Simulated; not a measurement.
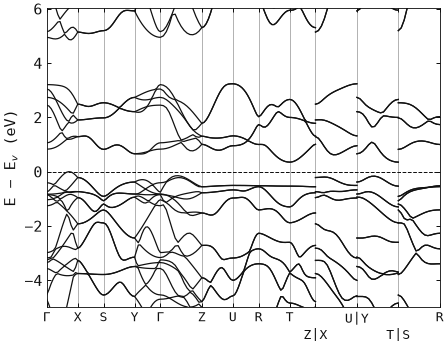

Band structure. Energies are counted from the top of the valence band.

Which Bravais lattice do the labels of the path belong to?

A primitive orthorhombic lattice: the path Γ–X–S–Y–Γ–Z–U–R–T–Z|X–U|Y–T|S–R runs through the special points of its Brillouin zone.

Calculation on FeSe$_{2}$, space group Pnnm, 6 atoms in the cell.

Computed with an electronic-structure code: DFT PBE, scalar-relativistic, plane waves, PAW, no spin polarisation, 8×6×10 k mesh, 420 eV cutoff, Gaussian smearing of 0.02 eV.

Read off the fundamental gap and say whether it is direct.

The material is gapped. The gap along this path is 0.35 eV and indirect, from the valence-band top between Γ and X to the conduction-band bottom at T; the smallest direct gap is 0.86 eV, between Y and T.

Run time: the PBE single point behind this (6 atoms in its input) needed 7.7 min (wall time) on one thread of Intel Xeon at 2.5 GHz (Skylake/Cascade Lake), with a peak memory of 1.2 GiB. The host was shared with other jobs. The program was a development build.
